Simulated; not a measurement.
Input

```
crystal:
  lattice:
    - [3.515, 0.0, 0.0]
    - [0.0, 3.515, 0.0]
    - [0.0, 0.0, 30.6334027786]
  atoms:
    - { symbol: Sn, position: [0.5, 0.0, 0.4573994437] }
    - { symbol: O, position: [0.0, 0.0, 0.5] }
    - { symbol: O, position: [0.5, 0.5, 0.5] }
    - { symbol: Sn, position: [0.0, 0.5, 0.5426005563] }
  periodic: [true, true, false]
basis:
  ecutwfc: 420
kpoints:
  mp_grid: { grid: [6, 6, 1] }
hamiltonian:
  xc: pbe
  dispersion: d3bj
scf:
  occupations: { method: gaussian, width: 0.02 }
output:
  forces: true
  stress: true
  eigenvalues: true
  write_density: true
  write_potential: true
  elf: true
  volumetric_format: npy
```

Run with:

```sh
dft run input.yaml --threads 1 --pin off --max-ram 3072MiB --backend cpu --events-out ev --progress --plain --runs-dir out
```

Not relaxed (largest force 0.7 eV/Å).

These are results of an electronic-structure code, DFT PBE+D3(BJ), scalar-relativistic, plane waves, PAW, not measurements.

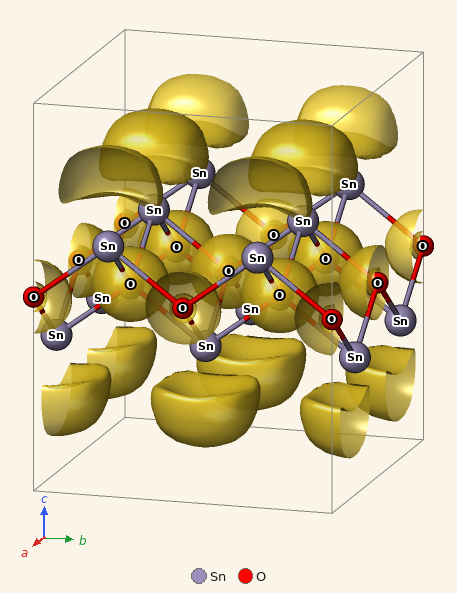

SnO (slab). Isosurface of the ELF at 0.65 (yellow), seen slightly off an axis. Only the valence region is drawn (cores and ρ < 0.01 e/Å³ removed). Sticks mark near contacts.

Core electrons are frozen (PAW), and the valence fields are smoothed inside the atomic spheres.

### Describe the localisation domains.

The ELF exceeds this value in two lobes on Sn, pointing away from the bonds (lone pairs) and two regions wrapped around O (the valence shell of each), counted in one cell of 4 atoms. Counts are for one cell; the picture repeats the cell along the surface. Profiles from the grid: Sn–O (2.19 Å): the ELF peaks at about 0.85 in the valence shell of O, 0.6 Å from its nucleus, and is about 0.20 at the midpoint: no shared electron pair shows on this line.

### Does the calculation make it a metal, or give it a gap?

It is gapped, with a Kohn–Sham gap of 2.8 eV on the k-point mesh (the band edges may lie off the mesh, which would make the gap smaller).

Cost: the PBE+D3(BJ) single point behind this (4 atoms in its input) needed 8.2 s on one thread of AMD EPYC 7R43 (Zen 3), with a peak memory of 0.55 GiB. The host was shared, so the time is rough. The program was a development build.
